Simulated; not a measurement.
# Two ways to exchange couplings in GdRh₃B₂

GdRh₃B₂ (space group P6/mmm, No. 191), with a = 5.403 Å and c = 3.112 Å. Both sets of couplings belong to the same ferromagnetic state, computed with PBEsol+U (a plane-wave cutoff of 420 eV and 10 × 10 × 14 k-points), with U = 6 eV on Gd f. One comes from small turns of the moments, whose directions were held while everything else could respond; the other from the magnetic force theorem: the moments turn rigidly by small angles and nothing else responds. Energies follow E = −Σ J(ij) e(i)·e(j) with each pair counted twice, so J > 0 favours parallel moments.

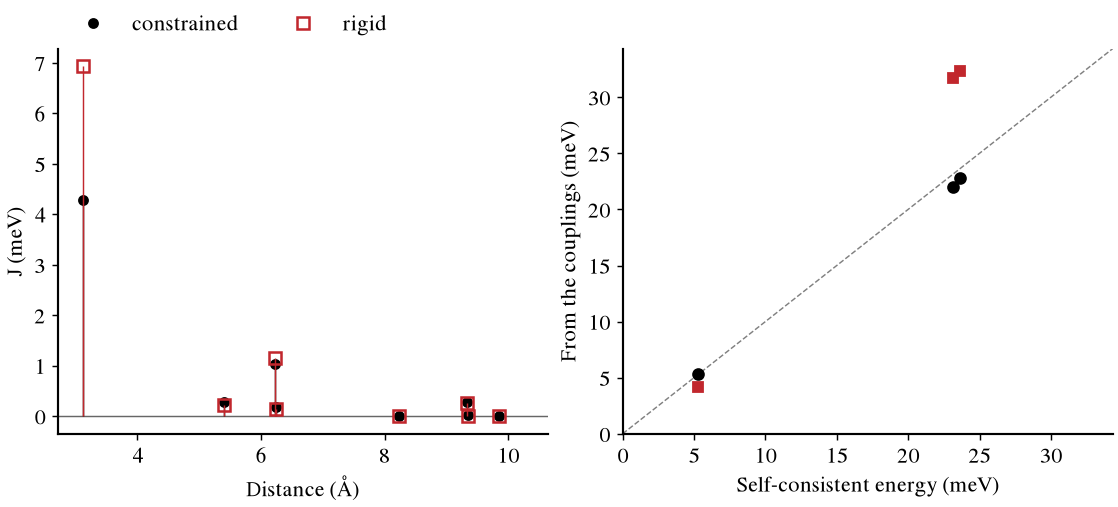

At 3.11 Å, where coupling is strongest, J is 4.28 meV with constrained and 6.93 meV with rigid moments. The second plot sets the energies of three other collinear orders, as the couplings predict them, against self-consistent runs (all per magnetic atom and from this state). The constrained set is off by 1.13 meV at most, the rigid one by 8.75 meV, and the constrained set is closer for every order. Rigid moments are the cheaper approximation; they can miss the size of a coupling and at times its sign. Whether the real crystal orders in this way isn't compared here.

Wall times of the underlying runs (PBEsol+U, spin-polarised, GdB2Rh3, cutoff 420 eV), all on 8 threads of Intel Xeon at 2.70GHz, shared host:

| run | atoms | k-mesh | runs | wall time |
| --- | --- | --- | --- | --- |
| SCF | 12 | 9×9×18 | 1 | 3.7 min |
| SCF | 12 | 10×5×14 | 1 | 1.7 min |
| SCF | 12 | 10×10×7 | 1 | 45 s |
| SCF, exchange couplings and bands, from a saved state | 6 | 10×10×14 | 2 | 57 s to 13 min each |

Each time is that of one step. Some steps read the files of earlier runs, which need not all be listed here.
